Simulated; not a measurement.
# What SnSb (Pm-3m) distorts into, part 2 of 2

Aim: this structure of SnSb (Pm-3m) is to be tested for unstable modes, and one is followed downhill.

DFT PBEsol, scalar-relativistic, plane waves, PAW; PAW set soft_1.

So far, highest frequency on the path or at a solved wavevector (cm⁻¹): step 2 (the dispersion) 99.3. Also lowest frequency on the path (cm⁻¹): step 2 -52.3.

### 6. Relaxing from the distorted cell

Starting from the lowest point found, all atoms and the cell are let go, so that strain and other modes of the same symmetry can join in.

The input, input.yaml:

```yaml
crystal:
  lattice:
    - [-3.7404603322, 0.0, 0.0]
    - [0.0, -3.7404603322, -3.7404603322]
    - [0.0, -3.7404603322, 3.7404603322]
  atoms:
    - { symbol: Sn, position: [0.5, 0.0, 0.5] }
    - { symbol: Sn, position: [0.5, 0.5, 0.0] }
    - { symbol: Sb, position: [-0.0855509674, 0.0, 0.0] }
    - { symbol: Sb, position: [0.0855509674, 0.5, 0.5] }
kpoints:
  mp_grid: { grid: [12, 8, 8] }
hamiltonian:
  xc: pbesol
  pseudopotentials: { kind: paw, paw: { folder: soft_1 }, xc_functional: pbe }
scf:
  occupations: { method: methfessel_paxton, width: 0.2 }
output:
  forces: true
  stress: true
  eigenvalues: true
relax:
  adjacent_minimum: "off"
  f_tol: 0.002
  max_steps: 120
  cell: { stress_tol: 0.03 }
```

Run with:

```bash
$ dft run input.yaml --threads 4 --pin off --max-ram 10240MiB --backend cpu --events-out ev --progress --plain --runs-dir out
```

Numbers of over 12 decimals in the logs are rounded to 6 here.

Log:

```text
[...]
Crystal: 4 atoms, lattice volume = 104.666 Å³
Basis set: ecut = 420 eV, 2045 PW (Γ), exchange–correlation on 54×72×72 points (8 copies of the dense FFT grid, shifted against one another)
Bands: 35, of which v1, the nominal top of the filled ones, is band 29 counted from 1 (28 counted from 0)
Symmetry: 16 space group operations
[...]
k-points: 105 of 768
[...]
SCF iter   1: F=—  HF=-24715.841746 eV  |F-HF|=—  |Δ(HF+E_count)|=         —  Δρ=1.22e-2  dr2=1.63e-1  ethr=3.10e-3  ⟨swp⟩=7.4  Hψ=15735  notcnv=0
[...]
SCF iter   7: F=-24715.787900 eV  HF=-24715.787900 eV  |F-HF|=4.80e-8  |Δ(HF+E_count)|=   8.30e-7  S|Δr|=    0.00e0  Δρ=7.22e-6  dr2=7.14e-8  ethr=1.72e-10  ⟨swp⟩=8.1  Hψ=19845  notcnv=0
SCF 1 converged in 7 iterations: F = -24715.787900 eV  dr2 = 7.14e-8
[...]
relax step   1: F+E_penalty+E_count = -24715.78790004 eV  Δ(F+E_penalty+E_count) = +0.000e0 eV  max|allowed force component| = 5.722e-3 eV/Å  Δτ_max = 0.0000 Å  P = +1.272 GPa  Ω = 104.666 Å³  (7 SCF iters, dr2 threshold 1.00e-7 eV, accepted)
Crystal: 4 atoms, lattice volume = 108.159 Å³
Basis set: ecut = 420 eV, 2109 PW (Γ), exchange–correlation on 54×72×72 points (8 copies of the dense FFT grid, shifted against one another)
[...]
iter 1 solved again at ethr=6.09e-6 eV; its pass at ethr=3.10e-3 eV (dr2=3.53e-3 eV) is discarded
[...]
SCF iter   5: F=-24715.834990 eV  HF=-24715.834990 eV  |F-HF|=1.37e-7  |Δ(HF+E_count)|=   3.38e-7  S|Δr|=    0.00e0  Δρ=1.36e-5  dr2=2.73e-7  ethr=6.90e-10  ⟨swp⟩=7.4  Hψ=18003  notcnv=0
SCF 2 converged in 5 iterations: F = -24715.834990 eV  dr2 = 2.73e-7
relax step   2: F+E_penalty+E_count = -24715.83498958 eV  Δ(F+E_penalty+E_count) = -4.709e-2 eV  max|allowed force component| = 1.275e-1 eV/Å  Δτ_max = 0.0013 Å  P = -0.584 GPa  Ω = 108.159 Å³  energy of the carried Pulay correction = -3.027e-4 eV  (5 SCF iters, dr2 threshold 4.00e-7 eV, accepted)
Crystal: 4 atoms, lattice volume = 109.024 Å³
Basis set: ecut = 420 eV, 2125 PW (Γ), exchange–correlation on 54×72×72 points (8 copies of the dense FFT grid, shifted against one another)
[...]
SCF iter   6: F=-24715.921798 eV  HF=-24715.921798 eV  |F-HF|=7.06e-9  |Δ(HF+E_count)|=   7.76e-8  S|Δr|=    0.00e0  Δρ=5.29e-6  dr2=3.23e-8  ethr=6.90e-10  ⟨swp⟩=4.1  Hψ=13328  notcnv=0
SCF 3 converged in 6 iterations: F = -24715.921798 eV  dr2 = 3.23e-8
relax step   3: F+E_penalty+E_count = -24715.92179804 eV  Δ(F+E_penalty+E_count) = -8.681e-2 eV  max|allowed force component| = 2.017e-1 eV/Å  Δτ_max = 0.0225 Å  P = -0.573 GPa  Ω = 109.024 Å³  energy of the carried Pulay correction = -3.761e-4 eV  (6 SCF iters, dr2 threshold 4.00e-7 eV, accepted)
[... from here on, the SCF cycles and remarks between the steps are left out ...]
relax step   4: F+E_penalty+E_count = -24715.92923827 eV  Δ(F+E_penalty+E_count) = -7.440e-3 eV  max|allowed force component| = 1.669e-1 eV/Å  Δτ_max = 0.1176 Å  P = +1.373 GPa  Ω = 109.000 Å³  energy of the carried Pulay correction = -3.740e-4 eV  (6 SCF iters, dr2 threshold 4.00e-7 eV, accepted)
relax step   5: F+E_penalty+E_count = -24715.94955025 eV  Δ(F+E_penalty+E_count) = -2.031e-2 eV  max|allowed force component| = 4.863e-2 eV/Å  Δτ_max = 0.0420 Å  P = -0.446 GPa  Ω = 110.833 Å³  energy of the carried Pulay correction = -5.277e-4 eV  (6 SCF iters, dr2 threshold 4.00e-7 eV, accepted)
relax step   6: F+E_penalty+E_count = -24715.95100684 eV  Δ(F+E_penalty+E_count) = -1.457e-3 eV  max|allowed force component| = 1.172e-2 eV/Å  Δτ_max = 0.0037 Å  P = -0.065 GPa  Ω = 110.148 Å³  energy of the carried Pulay correction = -4.706e-4 eV  (3 SCF iters, dr2 threshold 4.00e-7 eV, accepted)
relax step   7: F+E_penalty+E_count = -24715.95110627 eV  Δ(F+E_penalty+E_count) = -9.943e-5 eV  max|allowed force component| = 2.408e-3 eV/Å  Δτ_max = 0.0022 Å  P = -0.013 GPa  Ω = 110.054 Å³  energy of the carried Pulay correction = -4.627e-4 eV  (4 SCF iters, dr2 threshold 4.57e-8 eV, accepted)
relax step   8: F+E_penalty+E_count = -24715.95111401 eV  Δ(F+E_penalty+E_count) = -7.743e-6 eV  max|allowed force component| = 1.675e-4 eV/Å  Δτ_max = 0.0009 Å  P = -0.001 GPa  Ω = 110.014 Å³  energy of the carried Pulay correction = -4.594e-4 eV  (5 SCF iters, dr2 threshold 3.62e-10 eV, accepted)
relax step   9: F+E_penalty+E_count = -24715.95203058 eV  Δ(F+E_penalty+E_count) = -9.166e-4 eV  max|allowed force component| = 3.284e-5 eV/Å  Δτ_max = 0.0000 Å  P = +0.010 GPa  Ω = 110.014 Å³  stress off target by 3.29e-2 GPa  SCF on the basis re-selected at this cell (its energy is not comparable with the rows above)  (6 SCF iters)
relax step  10: F+E_penalty+E_count = -24715.95203487 eV  Δ(F+E_penalty+E_count) = -4.290e-6 eV  max|allowed force component| = 1.515e-4 eV/Å  Δτ_max = 0.0004 Å  P = +0.002 GPa  Ω = 110.054 Å³  energy of the carried Pulay correction = -3.352e-6 eV  (4 SCF iters, dr2 threshold 2.71e-9 eV, accepted)
[...]
SCF iter   1: F=—  HF=-24715.952030 eV  |F-HF|=—  |Δ(HF+E_count)|=         —  Δρ=2.28e-6  dr2=4.24e-9  ethr=2.88e-7  ⟨swp⟩=3.1  Hψ=25662  notcnv=0
eigensolver tolerance schedule: the retry pair's looser diagonalisation over-reported the residual by 39376.35 of it (diagonalisation noise at an unbounded share of the residual, at the tolerance the schedule requests for it); recorded, not acted on — ethr = c·dr2/N_el stays at c = 1.0e-1
SCF iter   2: F=—  HF=-24715.952038 eV  |F-HF|=—  |Δ(HF+E_count)|=   7.90e-6  S|Δr|=    0.00e0  Δρ=1.02e-6  dr2=1.20e-9  ethr=7.31e-12  ⟨swp⟩=3.8  Hψ=10053  notcnv=0
[...]
SCF iter   8: F=-24715.952038 eV  HF=-24715.952038 eV  |F-HF|=7.28e-12  |Δ(HF+E_count)|=  3.64e-12  S|Δr|=    0.00e0  Δρ=6.82e-8  dr2=4.47e-12  ethr=1.00e-12  ⟨swp⟩=5.8  Hψ=15183  notcnv=0
SCF 11 converged in 8 iterations: F = -24715.952038 eV  dr2 = 4.47e-12
relax step  11: F+E_penalty+E_count = -24715.95203780 eV  Δ(F+E_penalty+E_count) = -2.928e-6 eV  max|allowed force component| = 1.510e-4 eV/Å  Δτ_max = 0.0000 Å  P = +0.002 GPa  Ω = 110.054 Å³  stress off target by 4.22e-3 GPa  SCF on the basis re-selected at this cell (its energy is not comparable with the rows above)  (8 SCF iters)
[...]
SCF converged after 8 iterations
[...]
Free energy (F): -24715.952038 eV
[...]
Internal energy: -24715.953099 eV  (E = F + TS)
E sigma→0 (E₀):  -24715.952303 eV
Entropy (-TS):   0.001061 eV (0.265 meV/atom)
Fermi energy:    10.916196 eV
[...]
--- Forces (eV/Å), atoms counted from 1 ---
  atom   1  Sn    -0.00000000    -0.00000000    -0.00000000
  atom   2  Sn     0.00000000     0.00000000     0.00000000
  atom   3  Sb     0.00015101    -0.00000000    -0.00000000
  atom   4  Sb    -0.00015101     0.00000000     0.00000000
  max |Σ_I F_I| component: 1.39e-17 eV/Å
--- Stress (GPa, compression-positive) ---
        0.004217      -0.000000      -0.000000
       -0.000000       0.000569       0.000000
       -0.000000       0.000000       0.000569
  P = ⅓ Tr σ = 0.0018 GPa (0.018 kbar)
--- Band table (eV; the first three rows and the last of 105) ---
  k-point 0: bands = [... 25 lower, 6.7294, 9.0852, 10.1424, 10.1424, 11.3596, 13.5008, 14.2918, 14.6119, ... 2 higher]
  k-point 1: bands = [... 25 lower, 6.9671, 9.1853, 9.8307, 9.8712, 11.8644, 13.2875, 13.5933, 14.6871, ... 2 higher]
  k-point 2: bands = [... 25 lower, 8.2823, 9.1250, 9.5448, 9.6377, 12.5086, 12.7870, 12.8612, 14.9062, ... 2 higher]
  k-point 104: bands = [... 25 lower, 6.0672, 6.2260, 6.2260, 13.6416, 13.6416, 14.8302, 14.8302, 15.9643, ... 2 higher]
--- Relaxed structure (9 steps of the walk, 9 accepted, 2 SCFs on fresh bases) ---
  F+E_penalty+E_count = -24715.95203780 eV   max|allowed force component| = 1.510e-4 eV/Å   (the final SCF, on the basis selected at the relaxed cell)
  cell:  # Å, volume = 110.0537 Å³
    - [-4.168176, 0, 0]
    - [0, -3.633409, -3.633409]
    - [0, -3.633409, 3.633409]
  atoms:
    - { symbol: Sn, position: [0.500000, 0.0, 0.500000] }
    - { symbol: Sn, position: [0.500000, 0.500000, 0.0] }
    - { symbol: Sb, position: [-0.112883, 0, 0] }
    - { symbol: Sb, position: [0.112883, 0.500000, 0.500000] }
```

The job ended after 64 s (4 threads of Arm Neoverse V1, shared host; peak memory 0.63 GiB; 4.2 min of CPU time).

Step by step:

| step | energy less that of the first step (eV) | largest force component (eV/Å) | pressure (GPa) | volume (Å³) |
| --- | --- | --- | --- | --- |
| 1 | 0.0000 | 0.0057 | 1.27 | 104.67 |
| 2 | -0.0471 | 0.1275 | -0.58 | 108.16 |
| 3 | -0.1339 | 0.2017 | -0.57 | 109.02 |
| 4 | -0.1413 | 0.1669 | 1.37 | 109.00 |
| 5 | -0.1617 | 0.0486 | -0.45 | 110.83 |
| 6 | -0.1631 | 0.0117 | -0.07 | 110.15 |
| 7 | -0.1632 | 0.0024 | -0.01 | 110.05 |
| 8 | -0.1632 | 0.0002 | 0.00 | 110.01 |
| 9* | -0.1641 | 0.0000 | 0.01 | 110.01 |
| 10 | -0.1641 | 0.0002 | 0.00 | 110.05 |
| 11* | -0.1641 | 0.0002 | 0.00 | 110.05 |

Relaxation steps marked * repeat the geometry before them on a plane-wave basis chosen anew for their cell, so energy and pressure can jump there.

Forces are held to the 16 operations that the run works with; a distortion that breaks them can't arise in this run.

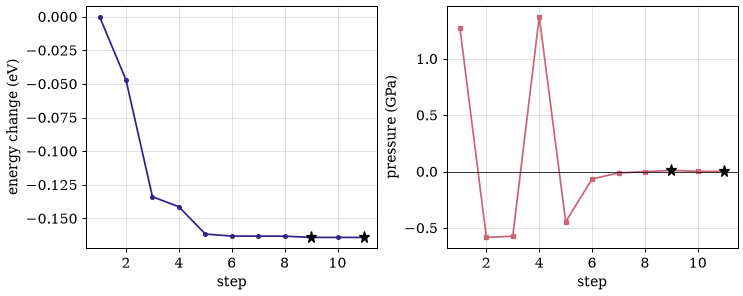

Energy and pressure along the relaxation. Stars mark steps on a basis chosen anew.

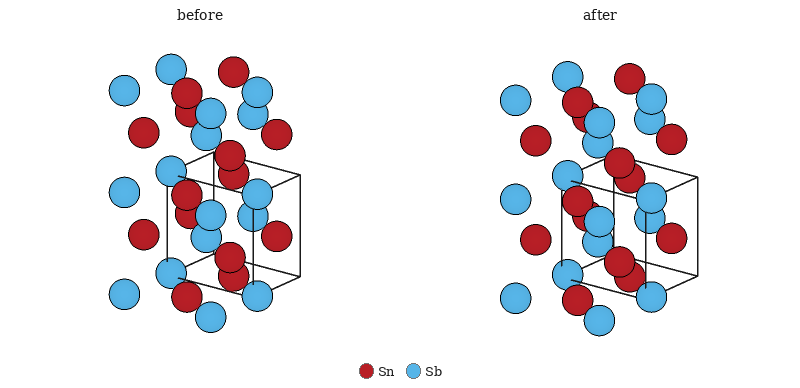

The structure before and after the relaxation, drawn at the same scale.

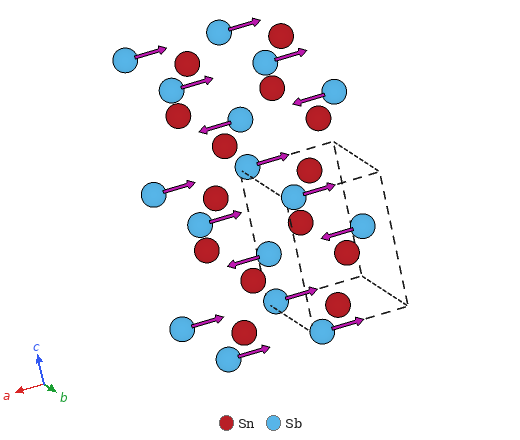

Displacements in the relaxation, exaggerated, measured against the changing cell; the longest in the cell stands for 0.11 Å. 2×1×2 cells are drawn. Some periodic images of atoms are drawn too.

| cell as run | before | after | change |
| --- | --- | --- | --- |
| a (Å) | 3.740 | 4.168 | +11.4 % |
| b (Å) | 5.290 | 5.138 | -2.9 % |
| c (Å) | 5.290 | 5.138 | -2.9 % |
| volume (Å³/atom) | 26.17 | 27.51 | +5.1 % |

The atoms that moved most (Å, as changes of fractional coordinates times the final cell):

| atom | dx | dy | dz | length |
| --- | --- | --- | --- | --- |
| Sb4 | -0.114 | 0.000 | 0.000 | 0.114 |
| Sb3 | 0.114 | 0.000 | 0.000 | 0.114 |

The relaxed structure:

```xyz
4
Lattice="-4.1682 0.0000 0.0000 0.0000 -3.6334 -3.6334 0.0000 -3.6334 3.6334" Properties=species:S:1:pos:R:3 pbc="T T T"
Sn   -2.0841   -1.8167    1.8167
Sn   -2.0841   -1.8167   -1.8167
Sb    0.4705    0.0000    0.0000
Sb   -0.4705   -3.6334    0.0000
```

This step gave:

- pressure: 0.001785 GPa
- volume per atom: 27.51 Å³

The distorted start has space group P4/nmm; the relaxation ends in P4/nmm.

### 7. The new phase in its own primitive cell

The relaxed structure is symmetrised, reduced to its primitive cell and relaxed tightly, as its phonons need.

input.yaml, the sections that differ from step 6:

```yaml
crystal:
  lattice:
    - [5.1384161958, 0.0, 0.0]
    - [0.0, 5.1384161958, 0.0]
    - [0.0, 0.0, 4.1681759158]
  atoms:
    - { symbol: Sn, position: [0.0, 0.0, 0.5] }
    - { symbol: Sn, position: [0.5, 0.5, 0.5] }
    - { symbol: Sb, position: [0.0, 0.5, 0.8871170452] }
    - { symbol: Sb, position: [0.5, 0.0, 0.1128829548] }
kpoints:
  mp_grid: { grid: [8, 8, 10] }
relax:
  adjacent_minimum: "off"
  f_tol: 0.001
  max_steps: 60
  cell: { stress_tol: 0.01 }
# hamiltonian, scf, output: as in step 6
```

Log:

```text
[...]
Crystal: 4 atoms, lattice volume = 110.054 Å³
Basis set: ecut = 420 eV, 2117 PW (Γ), exchange–correlation on 72×72×60 points (8 copies of the dense FFT grid, shifted against one another)
Bands: 35, of which v1, the nominal top of the filled ones, is band 29 counted from 1 (28 counted from 0)
Symmetry: 16 space group operations
[...]
k-points: 90 of 640
[...]
--- Relaxed structure (3 steps of the walk, 3 accepted, 1 SCFs on fresh bases) ---
[...]
cell:  # Å, volume = 110.1712 Å³
    - [5.139392, 0, 0]
    - [0, 5.139392, 0]
    - [0, 0, 4.171043]
  atoms:
    - { symbol: Sn, position: [0, 0.0, 0.500000] }
    - { symbol: Sn, position: [0.5, 0.5, 0.500000] }
    - { symbol: Sb, position: [0, 0.5, 0.886229] }
    - { symbol: Sb, position: [0.5, 0, 0.113771] }
[key lines of the parts left out:]
SCF converged after 7 iterations
Free energy (F): -24715.946516 eV
Fermi energy:    10.906767 eV
P = ⅓ Tr σ = -0.0024 GPa (-0.024 kbar)
```

Run time: 20 s. Hardware: 4 threads; peak memory 0.59 GiB.

Little changed from the start: no atom moved by 0.005 Å and no cell edge by 0.1 %.

This step gave:

```yaml
pressure: -0.002406 GPa
volume_per_atom: 27.54 Å³
```

The largest force component left is 0.23 meV/Å and the pressure is -0.002 GPa, within the tolerances set. The cell now holds 27.54 Å³/atom.

### 8. Modes of the new phase, k-mesh 8×8×10

A relaxed structure may still be a saddle point, so its zone-centre modes are computed. No field response is asked, since the mesh shows no gap.

input.yaml, the sections that differ from step 7:

```yaml
crystal:
  lattice:
    - [5.1393917122, 0.0, 0.0]
    - [0.0, 5.1393917122, 0.0]
    - [0.0, 0.0, 4.1710426242]
  atoms:
    - { symbol: Sn, position: [0.0, 0.0, 0.5] }
    - { symbol: Sn, position: [0.5, 0.5, 0.5] }
    - { symbol: Sb, position: [0.0, 0.5, 0.8862285563] }
    - { symbol: Sb, position: [0.5, 0.0, 0.1137714437] }
output:
  eigenvalues: true
phonons:
  method: dfpt
# kpoints, hamiltonian, scf: as in step 7
# relax: removed
```

Log:

```text
zone centre: on kpoints.mp_grid the ground state, and the responses unless they are solved on pairs of k-points, stand on 150 of the mesh's 640 k-points, reduced under 4 symmetry operations, with k and −k counted as one. Each operation leaves every solved displacement unchanged or reverses it
[...]
Crystal: 4 atoms, lattice volume = 110.171 Å³
Basis set: ecut = 420 eV, 2117 PW (Γ), exchange–correlation on 72×72×60 points (8 copies of the dense FFT grid, shifted against one another)
Bands: 35, of which v1, the nominal top of the filled ones, is band 29 counted from 1 (28 counted from 0)
Symmetry: 16 space group operations
k-points: 150 of 640 (irreducible under 4 space group operations, time reversal used)
[...]
SCF iter   1: F=—  HF=-24716.001580 eV  |F-HF|=—  |Δ(HF+E_count)|=         —  Δρ=1.34e-2  dr2=1.98e-1  ethr=3.10e-3  ⟨swp⟩=7.2  Hψ=22279  notcnv=0
[...]
SCF iter  11: F=-24715.946516 eV  HF=-24715.946516 eV  |F-HF|=0.00e0  |Δ(HF+E_count)|=  1.46e-11  S|Δr|=    0.00e0  Δρ=5.49e-8  dr2=2.86e-12  ethr=1.00e-12  ⟨swp⟩=10.8  Hψ=28387  notcnv=0
the search or the solves at the SCF's close seem to have found levels that the self-consistency loop had missed (the run counts 1). By its estimate they hold under 1e-12 electrons; where the run keeps them, the occupations were computed again with them
SCF 1 converged in 11 iterations: F = -24715.946516 eV  dr2 = 2.86e-12
[...]
DFPT response loops at Γ: preconditioner auto → Kerker (q_TF=auto, 2.452 Å⁻¹) (partly filled bands, converged f_vac=0.000); β = 1.00, the filter's whole step (`scf.mixing.beta` (0.50) is not read by the response loops under this deck's `scf.mixing.preconditioner`; to damp them name `kerker` or `kerker_dos`, under which they read `scf.mixing.beta`, and type it under 1.00, their step now; both keys bind the ground state too); Broyden in place of MSR1
SCF converged after 11 iterations
[...]
Free energy (F): -24715.946516 eV
[...]
Internal energy: -24715.946081 eV  (E = F + TS)
E sigma→0 (E₀):  -24715.946408 eV
Entropy (-TS):   -0.000435 eV (-0.109 meV/atom)
Fermi energy:    10.906767 eV
[...]
--- Band table (eV; the first three rows and the last of 150) ---
  k-point 0: bands = [... 25 lower, 6.7110, 9.0801, 10.1240, 10.1240, 11.3359, 13.4784, 14.2505, 14.5964, ... 2 higher]
  k-point 1: bands = [... 25 lower, 6.2362, 9.5713, 10.1492, 10.1492, 10.9945, 12.9077, 13.9208, 13.9208, ... 2 higher]
  k-point 2: bands = [... 25 lower, 6.5129, 10.1440, 10.1440, 10.1575, 10.4791, 11.8413, 12.9631, 12.9631, ... 2 higher]
  k-point 149: bands = [... 25 lower, 6.0596, 6.2194, 6.2194, 13.6291, 13.6291, 14.8081, 14.8081, 15.9436, ... 2 higher]
--- Phonons (Γ-DFPT): 4 representative perturbations + reference, on 150 of 640 k-points (Σ response iterations 12) ---
  k mesh reduced under 4 symmetry operations, with k and −k counted as one. Each operation leaves every solved displacement unchanged or reverses it
  ASR residual: 3.982e-5 → 0.000e0 eV/Å²; symmetrization residual: 6.811e-5 eV/Å²
  ASR residual per site (eV/Å²): 3.21e-5 3.21e-5 3.98e-5 3.98e-5
  Γ frequencies (cm⁻¹): 0.00 0.00 0.00 50.89 50.89 82.81 90.29 107.46 107.46 114.29 114.29 126.78
  non-analytic LO–TO correction: not included (Born effective charges unavailable; polar crystals: no LO–TO splitting at Γ)
```

Wall time 72 s (4 threads); peak memory 1.9 GiB.

Numbers from this step:

| Item | Value |
| --- | --- |
| sum-rule residual before enforcement | 3.98e-5 eV/Å² |
| point group | 4/mmm |
| highest optical mode at the zone centre (no LO-TO term) | 126.8 cm⁻¹ |
| lowest optical zone-centre mode | 50.89 cm⁻¹ |

Patterns of degenerate modes are one choice out of their space. The modes at Γ (shares of kinetic energy by element, %):

| mode | frequency (cm⁻¹) | symmetry | Sn % | Sb % |
| --- | --- | --- | --- | --- |
| 1 | 0.0 | acoustic | 49 | 51 |
| 2 | 0.0 | acoustic | 49 | 51 |
| 3 | 0.0 | acoustic | 49 | 51 |
| 4 | 50.9 | Eg | 35 | 65 |
| 5 | 50.9 | Eg | 35 | 65 |
| 6 | 82.8 | B1g | 100 | 0 |
| 7 | 90.3 | A1g | 0 | 100 |
| 8 | 107.5 | Eu | 51 | 49 |
| 9 | 107.5 | Eu | 51 | 49 |
| 10 | 114.3 | Eg | 65 | 35 |
| 11 | 114.3 | Eg | 65 | 35 |
| 12 | 126.8 | A2u | 51 | 49 |

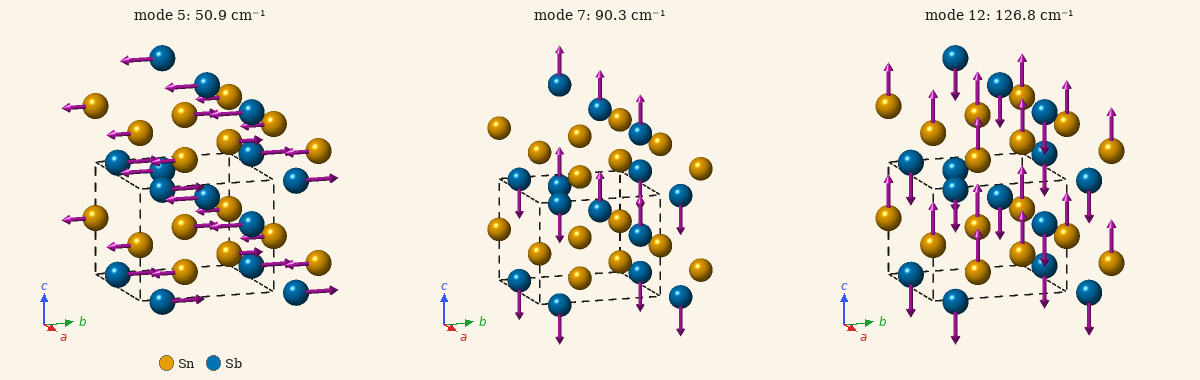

Displacement patterns of modes 5, 7 and 12 at Γ; arrows are exaggerated. 2×1×2 cells are drawn. Some periodic images of atoms are drawn too.

Before it was imposed, the acoustic sum rule was missed by 4.0e-5 eV/Å². Small misses are needed for a sound result but don't prove that mesh and cutoff are converged. The lowest optical mode is real, 50.9 cm⁻¹.

### 9. Summary of results

```yaml
unstable_mode_of_the_parent: q = (0, -0.5, -0.5), 52i cm⁻¹
depth_at_the_lowest_point_sampled: 13.9 meV/atom
largest_atomic_shift_at_that_point: 0.32 Å
space_group_reached_within_0p01_a: P4/nmm
energy_gained_over_the_parent_first_relaxation_on_the_mesh_of_the_frozen_mode: 55.1 meV/atom
volume_per_atom_phase_reached: 27.5 Å³
lowest_optical_zone_centre_mode_phase_reached: 50.9 cm⁻¹
highest_optical_mode_at_the_zone_centre_no_lo_to_term_phase_reached: 127 cm⁻¹
```

Along this mode the structure falls into P4/nmm, 55.1 meV/atom below the parent. At the parent's cell the well is 13.86 meV/atom deep on the steps tried, with its lowest point at a shift of 0.32 Å. Relaxing atoms and cell changes the gain by +41.20 meV/atom against the lowest step (energies at zero smearing). Most of the total comes from this relaxation. The new phase has no imaginary mode at the zone centre of its cell; other wavevectors were not checked. Of the 2 patterns followed to their end from this parent, this one reaches the lowest energy. Each path keeps the symmetry of its pattern, so a lower phase may lie along a pattern not tried. With no gap, or one that is small against the smearing, the frequencies hang on the k mesh and the smearing, most of all near Kohn anomalies. The phonon runs are without spin polarisation, although the cell has an odd electron count. Spin-orbit coupling is left out, which can matter for the heavy elements here. The PAW files were made for PBE and serve the other functionals too. A phonon run warned that its eigensolver left some bands unconverged in a pass.

[Logs are printed without paths, hosts, clocks, repeated set-up lines and the standing remarks that a program may print on its own settings, such as how far it seeks lower states.]

[Hosts, paths, dates, database ids (printed as entryN), source tags and the programs' standing remarks are cut or masked in the printed files.]
